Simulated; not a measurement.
# Energy along a hop: V_Cs in Cs₂S

A Cs vacancy in Cs₂S (Pnma), in a supercell of 48 atoms with charge −1. A path for a Cs atom between two relaxed sites was found by the nudged elastic band method with five images, the highest of which climbs to the saddle (PBEsol). Points are images; the line only guides the eye.

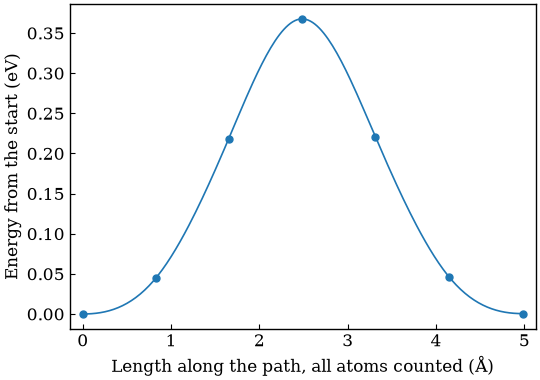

The barrier is 0.37 eV, the same both ways to within 0.01 eV. At the highest image the moving Cs atom is 3.27 Å from its nearest neighbour, an S atom, against 3.34 Å at the start. With an assumed attempt frequency of 10¹³ per second, that means about 6.7 × 10⁶ hops per second at 300 K. No image-charge correction is applied; it largely cancels along a path at fixed charge. Whether Cs₂S takes this structure at room conditions isn't tested here.

Values given without a source come from calculations.

Cost of the run (nudged elastic band, PBEsol, Cs31S16, 47 atoms, charge -1, k-mesh 1×1×1, cutoff 420 eV): 7.7 min of wall time on 4 threads of Arm Neoverse V2, shared host.
